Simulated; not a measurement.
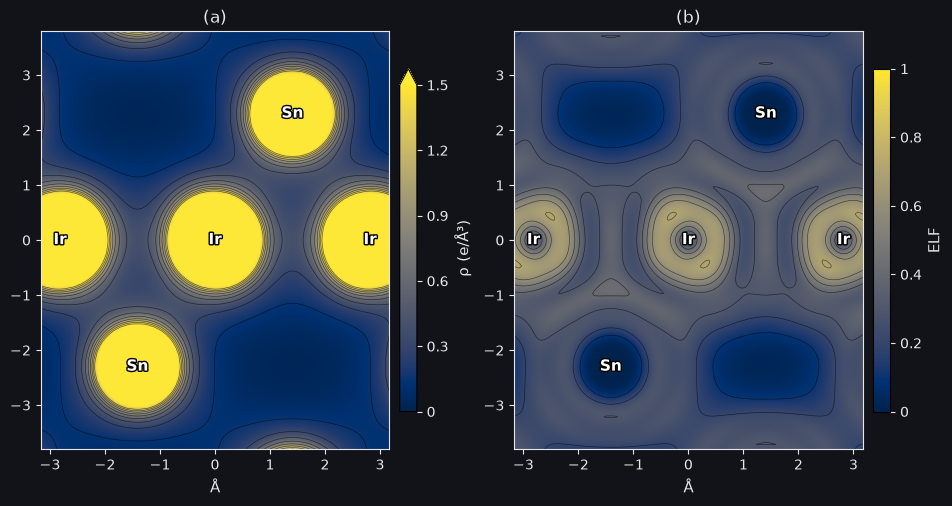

SnIr. (a) valence charge density (pseudo); (b) ELF on the (110) plane of the conventional cell.

Space group P6₃/mmc; the program warned that a starting moment wasn't kept; with non-collinear spins.

Level of theory: DFT, PAW plane waves, PBEsol.

Core electrons are frozen (PAW), and the valence fields are smoothed inside the atomic spheres.

Q: Describe what can be read from this map.

A: The section cuts through Ir and Sn sites. Sn–Ir (2.70 Å): the density is about 0.41 e/Å³ at the midpoint; the ELF is about 0.40 at the midpoint. Ir–Ir (2.82 Å): ρ is about 0.39 e/Å³ halfway; the ELF is about 0.40 at the midpoint. Between the atoms the lowest density in this plane is 0.04 e/Å³. The features right at Ir lie inside the PAW spheres, where the map follows smoothed inner orbitals and isn't to be read closely.

Q: What Bader charges does the calculation give?

A: Electrons move from Sn towards Ir. Bader charges: Ir −0.86 and Sn +0.86 e.

Cost: the run behind this (4 atoms in its input) needed 44 s (wall time) on 2 threads of Arm Neoverse V1, with a peak memory of 0.61 GiB. The host was shared, so the time is rough. The program was a development build.
